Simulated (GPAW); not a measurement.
# I K edge of CsI (Pm-3m): cell size and cost

How large a supercell does the I K edge of CsI (Pm-3m) need, and what does it cost? The absorber has 8 Cs at 3.95 Å (cubic, site symmetry m-3m).

The runs were made apart and are set side by side; the one with the holes farthest apart serves as the reference. All curves get a further Gaussian of 1.5 eV full width, so that line shapes and meshes matter less.

## 1. Cost and result by level

| run | hole distance (Å) | k mesh | core time | raw zero (eV) | zero less the added terms (eV) | r.m.s. from the reference after the best shift (%) |
| --- | --- | --- | --- | --- | --- | --- |
| GPAW LDA, 4 atoms | 6.5 | 4×4×4 | 70 s | 33235.4 | - | 1 |
| GPAW LDA, 8 atoms | 7.9 | 3×3×3 | 8.4 min | 33235.5 | - | - |

Times are from shared hosts.

```csv
E (eV),"GPAW LDA, 4 atoms","GPAW LDA, 8 atoms"
-2.0,0.32,0.34
-0.5,0.47,0.49
1.0,0.62,0.64
2.5,0.76,0.78
4.0,0.88,0.89
5.5,0.95,0.96
7.0,1.00,1.00
8.5,1.02,1.02
10.0,1.04,1.03
11.5,1.06,1.06
13.0,1.09,1.08
14.5,1.12,1.11
16.0,1.14,1.13
17.5,1.16,1.15
19.0,1.17,1.16
20.5,1.18,1.17
22.0,1.19,1.18
23.5,1.19,1.18
25.0,1.18,1.17
26.5,1.17,1.15
28.0,1.14,1.12
29.5,1.11,1.08
31.0,1.08,1.04
```

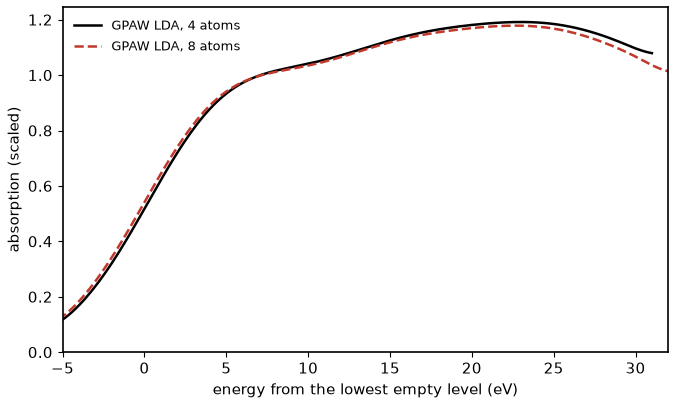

The spectra after the common broadening.

## 2. Reading

The smallest cell differs from the reference by 1 % r.m.s. after a shift of 0.2 eV at 0.14 of its cost, so it already gives the shape. Its highest intensity below 24 eV lies at 23.0 eV against 22.6 eV. Whether the reference itself is converged wasn't tested.

The script folds with a Gaussian, whereas the core hole's own line is a Lorentzian, so the onset is too steep and the first peak too high. Lifetime broadening is put in by hand, and intensities beyond about 20 eV depend on it. The structures are entries of the Crystallography Open Database, used as given.

Wall times in the study that this comes from, which may hold more runs than are used here (GPAW, LDA, CsI, cutoff 430 eV), on shared hosts:

| run | atoms | k-mesh | spectrum's k-mesh | empty bands | core hole | hardware | wall time |
| --- | --- | --- | --- | --- | --- | --- | --- |
| SCF | 2 | 6×6×6 | – | – | – | 4 MPI ranks of Arm Neoverse V2 | 6 s |
| SCF | 8 | 3×3×3 | – | – | – | 4 MPI ranks of Arm Neoverse V2 | 9.8 s |
| core-level spectrum | 8 | 3×3×3 | 3×3×3 | 229 | FCH | 4 MPI ranks of Arm Neoverse V2 | 2.1 min |
| SCF | 2 | 4×4×4 | – | – | – | 4 MPI ranks of Arm Neoverse V2 | 3.6 s |
| SCF | 2 | 6×6×6 | – | – | – | 4 MPI ranks of Intel Xeon Platinum 8488C (Sapphire Rapids) | 5.4 s |
| SCF | 4 | 4×4×4 | – | – | – | 4 MPI ranks of Intel Xeon Platinum 8488C (Sapphire Rapids) | 6.4 s |
| core-level spectrum | 4 | 4×4×4 | 4×4×4 | 116 | FCH | 4 MPI ranks of Intel Xeon Platinum 8488C (Sapphire Rapids) | 18 s |
| SCF | 2 | 4×4×4 | – | – | – | 4 MPI ranks of Intel Xeon Platinum 8488C (Sapphire Rapids) | 4.8 s |

[Logs are printed without paths, hosts, clocks, repeated set-up lines and the standing remarks that a program may print on its own settings, such as how far it seeks lower states.]

[Hosts, paths, dates, database ids (printed as entryN), source tags and the programs' standing remarks are cut or masked in the printed files.]
